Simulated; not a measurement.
CoSi

The calculation's input:

```
crystal:
  lattice:
    - [4.438, 0.0, 0.0]
    - [0.0, 4.438, 0.0]
    - [0.0, 0.0, 4.438]
  atoms:
    - { symbol: Co, position: [0.86, 0.64, 0.36], spin: 2.0 }
    - { symbol: Co, position: [0.64, 0.36, 0.86], spin: 2.0 }
    - { symbol: Co, position: [0.36, 0.86, 0.64], spin: 2.0 }
    - { symbol: Co, position: [0.14, 0.14, 0.14], spin: 2.0 }
    - { symbol: Si, position: [0.157, 0.343, 0.657] }
    - { symbol: Si, position: [0.343, 0.657, 0.157] }
    - { symbol: Si, position: [0.657, 0.157, 0.343] }
    - { symbol: Si, position: [0.843, 0.843, 0.843] }
hamiltonian:
  xc: pbe
  pseudopotentials: { kind: paw }
magnetization:
  spin_polarized: true
kpoints:
  mp_grid: { grid: [6, 6, 6] }
scf:
  occupations: { method: gaussian, width: 0.012 }
output:
  forces: true
  stress: true
  eigenvalues: true
  write_density: true
  write_potential: true
  elf: true
  volumetric_format: npy
```

Command:

```sh
dft run input.yaml --threads 4 --pin off --max-ram 11264MiB --backend cpu --events-out ev --progress --plain --runs-dir out
```

Below, planes, directions and counts refer to the conventional cell (a = 4.44 Å, b = 4.44 Å, c = 4.44 Å, α = 90.00°, β = 90.00°, γ = 90.00°).

Space group P2₁3; the program warned that a starting moment wasn't kept; spin-polarised, but the moments vanished.

These are results of Kohn-Sham DFT of a periodic cell, PBE, built-in PAW, not measurements.

The density is the valence pseudo-density of a PAW calculation; it isn't the true density close to the nuclei.

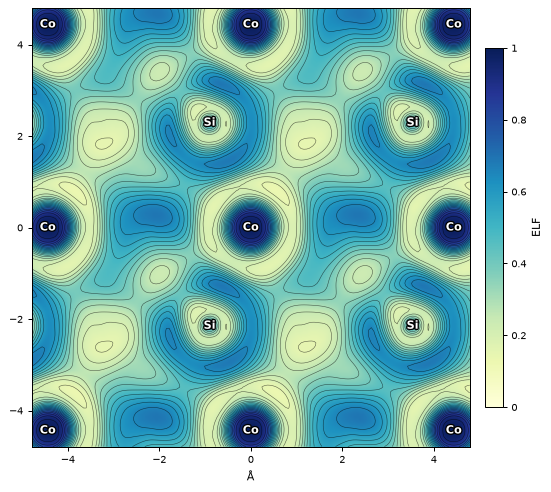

Figure 1. ELF on the (100) plane of the conventional cell.

Q: What does the map show?

A:
- The plane passes through Co and Si nuclei.
- Atoms just off the plane (Si, 0.9 Å away) can leave unmarked features too.
- Co–Si (2.33 Å): the ELF peaks at about 0.70 in the valence shell of Si, 0.9 Å from its nucleus, and is about 0.45 at the midpoint.
- Co–Si (2.47 Å): the ELF peaks at about 0.70 in the valence shell of Si, 0.9 Å from its nucleus, and is about 0.45 at the midpoint.
- The features right at Co lie inside the PAW spheres, where the map follows smoothed inner orbitals and isn't to be read closely.

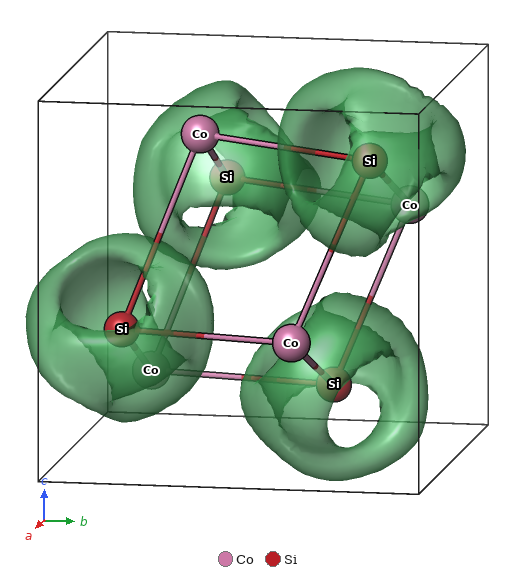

Figure 2. Isosurface of the electron localisation function at 0.6 (green), seen slightly off an axis. Core shells and regions of very low density are left out. Sticks mark near contacts.

Q: Identify the bonds, lone pairs and shells in this picture.

A: The surface consists of four regions wrapped around Si (the valence shell of each), counted in one cell of 8 atoms. Any copies at cell faces, edges or corners count once.


Co–Si (2.28 Å): the ELF peaks at about 0.65 in the valence shell of Si, 0.9 Å from its nucleus, and is about 0.45 at the midpoint.

The PBE single point behind this (8 atoms in its input) needed 13 s of wall time on 4 threads of AMD EPYC 7R43 (Zen 3), with a peak memory of 0.56 GiB. The host was shared, so the time is rough. The program was a development build.
